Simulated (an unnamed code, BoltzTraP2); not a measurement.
# Strain and the band edges of Al2O3 (Corundum)

Aim: how do the band edges of Al2O3 (Corundum) move and split under small strains?

Method: DFT LDA, scalar-relativistic, plane waves, PAW, in the unnamed code.

**What experiment says.**

For Al2O3, alpha (corundum) (high-purity reference sample), “Multi-petahertz electron interference in Cr:Al2O3 solid-state material” (2018, pmc:5906618) quotes earlier work: band gap (optical band gap of host from absorption) 8.7 eV [literature value quoted for a high-purity sample; optical absorption edge, temperature …].

## (1) The structure

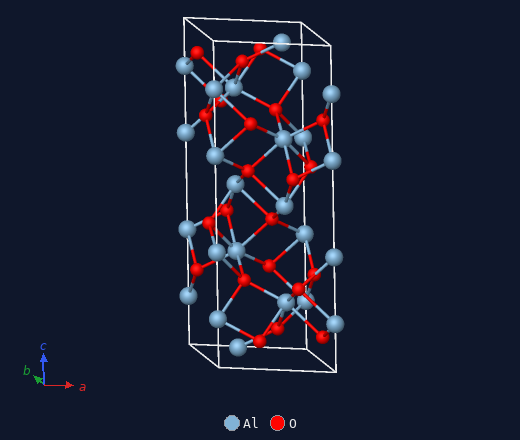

Start, viewed slightly off an axis; aluminium light blue, oxygen red. This picture shows the conventional cell, with its axes. Some periodic images of atoms are drawn too.

As a file:

```cif
data_structure
_symmetry_space_group_name_H-M 'P 1'
_symmetry_Int_Tables_number 1
_cell_length_a 5.1302
_cell_length_b 5.1302
_cell_length_c 5.1302
_cell_angle_alpha 55.287
_cell_angle_beta 55.287
_cell_angle_gamma 55.287
_cell_volume 85.02
loop_
_atom_site_label
_atom_site_type_symbol
_atom_site_fract_x
_atom_site_fract_y
_atom_site_fract_z
_atom_site_occupancy
Al1 Al 0.35216 0.35216 0.35216 1
Al2 Al 0.14784 0.14784 0.14784 1
Al3 Al 0.64784 0.64784 0.64784 1
Al4 Al 0.85216 0.85216 0.85216 1
O5 O 0.55668 0.94332 0.25000 1
O6 O 0.25000 0.55668 0.94332 1
O7 O 0.94332 0.25000 0.55668 1
O8 O 0.44332 0.05668 0.75000 1
O9 O 0.75000 0.44332 0.05668 1
O10 O 0.05668 0.75000 0.44332 1
```

## (2) The cell as tabulated

The cell keeps its given size, so that the results do not carry the functional's error in volume. The ions relax in it.

input.yaml

```yaml
crystal:
  lattice:
    - [2.38025, 1.374238, 4.331867]
    - [-2.38025, 1.374238, 4.331867]
    - [0.0, -2.748476, 4.331867]
  atoms:
    - { symbol: Al, position: [0.35216, 0.35216, 0.35216] }
    - { symbol: Al, position: [0.14784, 0.14784, 0.14784] }
    - { symbol: Al, position: [0.64784, 0.64784, 0.64784] }
    - { symbol: Al, position: [0.85216, 0.85216, 0.85216] }
    - { symbol: O, position: [0.55668, 0.94332, 0.25] }
    - { symbol: O, position: [0.25, 0.55668, 0.94332] }
    - { symbol: O, position: [0.94332, 0.25, 0.55668] }
    - { symbol: O, position: [0.44332, 0.05668, 0.75] }
    - { symbol: O, position: [0.75, 0.44332, 0.05668] }
    - { symbol: O, position: [0.05668, 0.75, 0.44332] }
kpoints:
  mp_grid: { grid: [6, 6, 6] }
hamiltonian:
  xc: lda
scf:
  occupations: { method: gaussian, width: 0.02 }
output:
  forces: true
  stress: true
  eigenvalues: true
  populations: true
relax:
  adjacent_minimum: "off"
  f_tol: 0.001
  max_steps: 60
```

On the command line:

```console
$ dft run input.yaml --threads 4 --pin off --max-ram 16384MiB --backend cpu --events-out ev --progress --plain --runs-dir out
```

Numbers of over 12 decimals in the logs are rounded to 6 here.

The program printed:

```text
Engine: dft, aarch64-unknown-linux-gnu
Pseudopotentials: kind: paw
Pseudopotential: Al, paw, valence charge 3, recommended cutoff 420 eV (normal), Al.paw
Pseudopotential: O, paw, valence charge 6, recommended cutoff 420 eV (normal), O.paw
Functional definition: SPW92
  exchange = slater_x
  correlation = pw_c
Crystal: 10 atoms, lattice volume = 85.018 Å³
Basis set: ecut = 420 eV, 1653 PW (Γ)
[...]
- { symbol: O, position: [0.75, 0.444357, 0.055643] }
    - { symbol: O, position: [0.055643, 0.75, 0.444357] }
--- Löwdin populations: 10 sites ---
  site symbol       q [e]
     0     Al      1.7469
     1     Al      1.7469
     2     Al      1.7469
     3     Al      1.7469
     4      O      6.7706
     5      O      6.7706
     6      O      6.7706
     7      O      6.7706
     8      O      6.7706
     9      O      6.7706
  spilling = 0.008095 (of n_electrons = 48.000000)
[key lines of the parts left out:]
SCF converged after 3 iterations
Free energy (F): -5399.826875 eV
Fermi energy:    10.464063 eV
P = ⅓ Tr σ = -5.2383 GPa (-52.383 kbar)
```

Run time: 10 s. Hardware: 4 threads of Arm Neoverse N1, shared host; peak memory 0.42 GiB; 38 s of CPU time.

No atom moved by 0.005 Å in the relaxation.

Numbers from this step:

| Quantity | Value |
| --- | --- |
| free energy | -5399.8269 eV |
| pressure | -5.238 GPa |
| energy per atom | -539.9827 eV |
| volume per atom | 8.502 Å³ |
| VBM k | 0, 0, 0 |
| CBM k | 0, 0, 0 |
| gap on the ground-state mesh | 6.179 eV |
| direct gap on the ground-state mesh | 6.179 eV |

## (3) Effective masses

The curvature is taken from levels at small steps around each extremum, in 13 directions and at two step lengths.

input.yaml

```yaml
crystal:
  lattice:
    - [2.3802500188, 1.3742379891, 4.331867]
    - [-2.3802500188, 1.3742379891, 4.331867]
    - [0.0, -2.7484759782, 4.331867]
  atoms:
    - { symbol: Al, position: [0.3520371643, 0.3520371643, 0.3520371643] }
    - { symbol: Al, position: [0.1479628357, 0.1479628357, 0.1479628357] }
    - { symbol: Al, position: [0.6479628357, 0.6479628357, 0.6479628357] }
    - { symbol: Al, position: [0.8520371643, 0.8520371643, 0.8520371643] }
    - { symbol: O, position: [0.5556425398, 0.9443574602, 0.25] }
    - { symbol: O, position: [0.25, 0.5556425398, 0.9443574602] }
    - { symbol: O, position: [0.9443574602, 0.25, 0.5556425398] }
    - { symbol: O, position: [0.4443574602, 0.0556425398, 0.75] }
    - { symbol: O, position: [0.75, 0.4443574602, 0.0556425398] }
    - { symbol: O, position: [0.0556425398, 0.75, 0.4443574602] }
kpoints:
  mp_grid: { grid: [6, 6, 6] }
hamiltonian:
  xc: lda
scf:
  occupations: { method: gaussian, width: 0.01 }
  n_extra_bands: 16
output:
  eigenvalues: true
  eigenstates:
    kpoints:
      - [0.0, 0.0, 0.0]
      - [0.003030628, -0.003030628, 0.0]
      - [0.001749734, 0.001749734, -0.003499468]
      - [0.005515504, 0.005515504, 0.005515504]
      - [0.003380227, -0.000905729, -0.002474498]
      - [0.000905729, -0.003380227, 0.002474498]
      - [0.006043028, 0.001757073, 0.003900051]
      - [-0.001757073, -0.006043028, -0.003900051]
      [... 151 more points cut here ...]
checkpoint:
  read: start.run
  write: ck
  compress: false
  write_wavefunctions: false
  write_every: 100000
```

The program printed:

```text
[...]
Crystal: 10 atoms, lattice volume = 85.018 Å³
Basis set: ecut = 420 eV, 1653 PW (Γ)
Bands: 40, of which v1, the nominal top of the filled ones, is band 24 counted from 1 (23 counted from 0)
Symmetry: 12 space group operations
[...]
k-points: 32 of 216
[...]
--- Band table (eV; the first three rows and the last of 32) ---
  k-point 0: bands = [... 20 lower, 6.8889, 7.3555, 7.3555, 7.3744, 13.5537, 16.3493, 17.9245, 18.7533, ... 12 higher]
  k-point 1: bands = [... 20 lower, 6.6926, 7.0411, 7.3148, 7.3302, 14.1732, 16.8494, 17.5205, 18.3331, ... 12 higher]
  k-point 2: bands = [... 20 lower, 6.5315, 6.8368, 7.1624, 7.1973, 15.4580, 17.0199, 17.3183, 17.7488, ... 12 higher]
  k-point 31: bands = [... 20 lower, 7.0158, 7.0158, 7.0158, 7.0158, 15.9374, 15.9374, 18.2398, 18.2398, ... 12 higher]
[key lines of the parts left out:]
SCF converged after 2 iterations
Free energy (F): -5399.826875 eV
Fermi energy:    10.464067 eV
```

Run time: 11 s. Hardware: 4 threads; peak memory 0.49 GiB.

Numbers from this step:

* gap: 6.179 eV
* least direct gap at the extrema: 6.179 eV

Principal masses from central differences at 0.008 and 0.03 1/Å; none where several bands meet, where no mass tensor could be fitted or where the gap at the point is too small for a parabola. Band extrema:

| band | point | k1 | k2 | k3 | valleys in the zone | degeneracy | E - E_VBM (eV) | direct gap there (eV) | m1 (m_e) | m2 (m_e) | m3 (m_e) | DOS mass of one valley (m_e) | conductivity mass (m_e) | non-parabolicity (1/eV) |
| --- | --- | --- | --- | --- | --- | --- | --- | --- | --- | --- | --- | --- | --- | --- |
| conduction | Γ | 0 | 0 | 0 | 1 | 1 | 6.179 | 6.179 | 0.382 | 0.382 | 0.411 | 0.392 | 0.391 | - |
| valence | Γ | 0 | 0 | 0 | 1 | 1 | 0 | 6.179 | - | - | - | - | - | - |
| valence | F | 0 | -0.5 | -0.5 | 3 | 1 | -0.237 | 9.634 | 1.02 | 3.02 | 13.2 | 3.44 | 2.16 | - |

The refined gap is 6.179 eV, within a few meV of the value on the ground-state mesh.

## (4) Strained cell: uniform, +0.5 %

Uniform scaling of the cell gives the volume potentials and the stiffness against it.

The cell differs from the one that the last finished run ended in (a 5.130 → 5.156 Å, b 5.130 → 5.156 Å, c 5.130 → 5.156 Å).

input.yaml

```yaml
crystal:
  lattice:
    - [2.3921512689, 1.3811091791, 4.353526335]
    - [-2.3921512689, 1.3811091791, 4.353526335]
    - [0.0, -2.7622183581, 4.353526335]
  atoms:
    - { symbol: Al, position: [0.3520371643, 0.3520371643, 0.3520371643] }
    - { symbol: Al, position: [0.1479628357, 0.1479628357, 0.1479628357] }
    - { symbol: Al, position: [0.6479628357, 0.6479628357, 0.6479628357] }
    - { symbol: Al, position: [0.8520371643, 0.8520371643, 0.8520371643] }
    - { symbol: O, position: [0.5556425398, 0.9443574602, 0.25] }
    - { symbol: O, position: [0.25, 0.5556425398, 0.9443574602] }
    - { symbol: O, position: [0.9443574602, 0.25, 0.5556425398] }
    - { symbol: O, position: [0.4443574602, 0.0556425398, 0.75] }
    - { symbol: O, position: [0.75, 0.4443574602, 0.0556425398] }
    - { symbol: O, position: [0.0556425398, 0.75, 0.4443574602] }
kpoints:
  mp_grid: { grid: [6, 6, 6] }
hamiltonian:
  xc: lda
scf:
  occupations: { method: gaussian, width: 0.01 }
  n_extra_bands: 10
output:
  forces: true
  stress: true
  eigenvalues: true
  eigenstates: { kpoints: [[0.0, 0.0, 0.0], [0.0, 0.0, 0.0]] }
  write_potential: true
  volumetric_format: npy
relax:
  adjacent_minimum: "off"
  f_tol: 0.002
  max_steps: 30
```

The program printed:

```text
[...]
- { symbol: Al, position: [0.647931, 0.647931, 0.647931] }
    - { symbol: Al, position: [0.852069, 0.852069, 0.852069] }
    - { symbol: O, position: [0.555470, 0.944530, 0.250000] }
    - { symbol: O, position: [0.25, 0.555470, 0.944530] }
    - { symbol: O, position: [0.944530, 0.250000, 0.555470] }
    - { symbol: O, position: [0.444530, 0.055470, 0.750000] }
    - { symbol: O, position: [0.75, 0.444530, 0.055470] }
    - { symbol: O, position: [0.055470, 0.75, 0.444530] }
[key lines of the parts left out:]
SCF converged after 3 iterations
Free energy (F): -5399.770725 eV
Fermi energy:    10.176067 eV
P = ⅓ Tr σ = -8.6701 GPa (-86.701 kbar)
```

It took 9.8 s on 4 threads; peak memory 0.4 GiB; 35 s of CPU time.

No atom moved by 0.005 Å in the relaxation.

From the run's Fermi level; bands 1 to 24 are filled. Levels at the listed points:

| k1 | k2 | k3 | band 22 (eV) | band 23 (eV) | band 24 (eV) | band 25 (eV) | band 26 (eV) | band 27 (eV) |
| --- | --- | --- | --- | --- | --- | --- | --- | --- |
| 0 | 0 | 0 | -3.01 | -3.01 | -2.997 | 2.997 | 5.863 | 7.366 |
| 0 | 0 | 0 | -3.01 | -3.01 | -2.997 | 2.997 | 5.863 | 7.366 |

The pressure is -8.67 GPa.

## (5) Strained cell: uniform, -0.5 %

The same strain reversed: the difference of the two runs gives the linear term.

The cell differs from the one that the last finished run ended in (a 5.156 → 5.105 Å, b 5.156 → 5.105 Å, c 5.156 → 5.105 Å).

Changes to input.yaml since step 4:

```diff
@@ -2,5 +2,5 @@
   lattice:
-    - [2.3921512689, 1.3811091791, 4.353526335]
-    - [-2.3921512689, 1.3811091791, 4.353526335]
-    - [0.0, -2.7622183581, 4.353526335]
+    - [2.3683487688, 1.3673667992, 4.310207665]
+    - [-2.3683487688, 1.3673667992, 4.310207665]
+    - [0.0, -2.7347335983, 4.310207665]
   atoms:
```

The program printed:

```text
[...]
Crystal: 10 atoms, lattice volume = 83.749 Å³
Basis set: ecut = 420 eV, 1593 PW (Γ)
Bands: 34, of which v1, the nominal top of the filled ones, is band 24 counted from 1 (23 counted from 0)
Symmetry: 12 space group operations
[...]
k-points: 32 of 216
[...]
- { symbol: Al, position: [0.648012, 0.648012, 0.648012] }
    - { symbol: Al, position: [0.851988, 0.851988, 0.851988] }
    - { symbol: O, position: [0.555824, 0.944176, 0.250000] }
    - { symbol: O, position: [0.250000, 0.555824, 0.944176] }
    - { symbol: O, position: [0.944176, 0.250000, 0.555824] }
    - { symbol: O, position: [0.444176, 0.055824, 0.75] }
    - { symbol: O, position: [0.75, 0.444176, 0.055824] }
    - { symbol: O, position: [0.055824, 0.75, 0.444176] }
[key lines of the parts left out:]
SCF converged after 4 iterations
Free energy (F): -5399.854241 eV
Fermi energy:    10.758516 eV
P = ⅓ Tr σ = -1.5722 GPa (-15.722 kbar)
```

The job ended after 7.2 s (4 threads; peak memory 0.4 GiB; 27 s of CPU time).

No atom moved by 0.005 Å in the relaxation.

From the run's Fermi level; bands 1 to 24 are filled. Levels at the listed points:

```csv
k1,k2,k3,band 22 (eV),band 23 (eV),band 24 (eV),band 25 (eV),band 26 (eV),band 27 (eV)
0,0,0,-3.209,-3.209,-3.183,3.183,5.906,7.555
0,0,0,-3.209,-3.209,-3.183,3.183,5.906,7.555
```

The pressure is -1.57 GPa.

## (6) Strained cell: along x, +0.5 %

A stretch along x gives the potentials and stresses for that axis.

The cell differs from the one that the last finished run ended in (a 5.105 → 5.136 Å, b 5.105 → 5.136 Å, c 5.105 → 5.130 Å, γ 55.3 → 55.5°).

Changes to input.yaml since step 5:

```diff
@@ -2,5 +2,5 @@
   lattice:
-    - [2.3683487688, 1.3673667992, 4.310207665]
-    - [-2.3683487688, 1.3673667992, 4.310207665]
-    - [0.0, -2.7347335983, 4.310207665]
+    - [2.3921512689, 1.3742379891, 4.331867]
+    - [-2.3921512689, 1.3742379891, 4.331867]
+    - [0.0, -2.7484759782, 4.331867]
   atoms:
```

The program printed:

```text
[...]
Crystal: 10 atoms, lattice volume = 85.443 Å³
Basis set: ecut = 420 eV, 1657 PW (Γ)
Bands: 34, of which v1, the nominal top of the filled ones, is band 24 counted from 1 (23 counted from 0)
Symmetry: 4 space group operations
[...]
k-points: 68 of 216
[...]
- { symbol: Al, position: [0.648243, 0.647929, 0.647434] }
    - { symbol: Al, position: [0.852071, 0.851757, 0.852566] }
    - { symbol: O, position: [0.555398, 0.944602, 0.250000] }
    - { symbol: O, position: [0.250126, 0.555428, 0.944252] }
    - { symbol: O, position: [0.944572, 0.249874, 0.555748] }
    - { symbol: O, position: [0.444602, 0.055398, 0.75] }
    - { symbol: O, position: [0.749874, 0.444572, 0.055748] }
    - { symbol: O, position: [0.055428, 0.750126, 0.444252] }
[key lines of the parts left out:]
SCF converged after 4 iterations
Free energy (F): -5399.809923 eV
Fermi energy:    10.373463 eV
P = ⅓ Tr σ = -6.4254 GPa (-64.254 kbar)
```

Wall time 19 s (4 threads); peak memory 0.46 GiB.

No atom moved by 0.005 Å in the relaxation.

From the run's Fermi level; bands 1 to 24 are filled. Levels at the listed points:

```
k1  k2  k3  band 22 (eV)  band 23 (eV)  band 24 (eV)  band 25 (eV)  band 26 (eV)  band 27 (eV)
 0   0   0        -3.103        -3.074        -3.048         3.048         5.852         7.429
 0   0   0        -3.103        -3.074        -3.048         3.048         5.852         7.429
```

## (7) Strained cell: along x, -0.5 %

The opposite sign, so that central differences cancel the even orders.

The cell differs from the one that the last finished run ended in (a 5.136 → 5.125 Å, b 5.136 → 5.125 Å, γ 55.5 → 55.1°).

Changes to input.yaml since step 6:

```diff
@@ -2,4 +2,4 @@
   lattice:
-    - [2.3921512689, 1.3742379891, 4.331867]
-    - [-2.3921512689, 1.3742379891, 4.331867]
+    - [2.3683487688, 1.3742379891, 4.331867]
+    - [-2.3683487688, 1.3742379891, 4.331867]
     - [0.0, -2.7484759782, 4.331867]
```

The program printed:

```text
[...]
Crystal: 10 atoms, lattice volume = 84.593 Å³
Basis set: ecut = 420 eV, 1645 PW (Γ)
Bands: 34, of which v1, the nominal top of the filled ones, is band 24 counted from 1 (23 counted from 0)
Symmetry: 4 space group operations
[...]
k-points: 68 of 216
[...]
- { symbol: Al, position: [0.647685, 0.648010, 0.648510] }
    - { symbol: Al, position: [0.851990, 0.852315, 0.851490] }
    - { symbol: O, position: [0.555947, 0.944053, 0.25] }
    - { symbol: O, position: [0.249897, 0.555844, 0.944451] }
    - { symbol: O, position: [0.944156, 0.250103, 0.555549] }
    - { symbol: O, position: [0.444053, 0.055947, 0.75] }
    - { symbol: O, position: [0.750103, 0.444156, 0.055549] }
    - { symbol: O, position: [0.055844, 0.749897, 0.444451] }
[key lines of the parts left out:]
SCF converged after 4 iterations
Free energy (F): -5399.837383 eV
Fermi energy:    10.563936 eV
P = ⅓ Tr σ = -4.0182 GPa (-40.182 kbar)
```

Wall time 20 s (4 threads); peak memory 0.46 GiB.

No atom moved by 0.005 Å in the relaxation.

From the run's Fermi level; bands 1 to 24 are filled. Levels at the listed points:

| k1 | k2 | k3 | band 22 (eV) | band 23 (eV) | band 24 (eV) | band 25 (eV) | band 26 (eV) | band 27 (eV) |
| --- | --- | --- | --- | --- | --- | --- | --- | --- |
| 0 | 0 | 0 | -3.153 | -3.139 | -3.122 | 3.122 | 5.909 | 7.484 |
| 0 | 0 | 0 | -3.153 | -3.139 | -3.122 | 3.122 | 5.909 | 7.484 |

## (8) Strained cell: along z, +0.5 %

A stretch along z gives the potentials and stresses for that axis.

The cell differs from the one that the last finished run ended in (a 5.125 → 5.149 Å, b 5.125 → 5.149 Å, c 5.130 → 5.149 Å).

Changes to input.yaml since step 7:

```diff
@@ -2,5 +2,5 @@
   lattice:
-    - [2.3683487688, 1.3742379891, 4.331867]
-    - [-2.3683487688, 1.3742379891, 4.331867]
-    - [0.0, -2.7484759782, 4.331867]
+    - [2.3802500188, 1.3742379891, 4.353526335]
+    - [-2.3802500188, 1.3742379891, 4.353526335]
+    - [0.0, -2.7484759782, 4.353526335]
   atoms:
```

The program printed:

```text
[...]
Crystal: 10 atoms, lattice volume = 85.443 Å³
Basis set: ecut = 420 eV, 1653 PW (Γ)
Bands: 34, of which v1, the nominal top of the filled ones, is band 24 counted from 1 (23 counted from 0)
Symmetry: 12 space group operations
[...]
k-points: 32 of 216
[...]
- { symbol: Al, position: [0.648112, 0.648112, 0.648112] }
    - { symbol: Al, position: [0.851888, 0.851888, 0.851888] }
    - { symbol: O, position: [0.555730, 0.944270, 0.250000] }
    - { symbol: O, position: [0.250000, 0.555730, 0.944270] }
    - { symbol: O, position: [0.944270, 0.250000, 0.555730] }
    - { symbol: O, position: [0.444270, 0.055730, 0.75] }
    - { symbol: O, position: [0.75, 0.444270, 0.055730] }
    - { symbol: O, position: [0.055730, 0.75, 0.444270] }
[key lines of the parts left out:]
SCF converged after 4 iterations
Free energy (F): -5399.809420 eV
Fermi energy:    10.369687 eV
P = ⅓ Tr σ = -6.3636 GPa (-63.636 kbar)
```

Elapsed: 9.8 s, on 4 threads; peak memory 0.4 GiB.

(Continued in part 2 of 2.)

[Launcher and loader lines and one remark on files are left out of these logs.]

[Logs are printed without paths, hosts, clocks, repeated set-up lines and the standing remarks that a program may print on its own settings, such as how far it seeks lower states.]

[Hosts, paths, dates, database ids (printed as entryN), source tags and the programs' standing remarks are cut or masked in the printed files.]
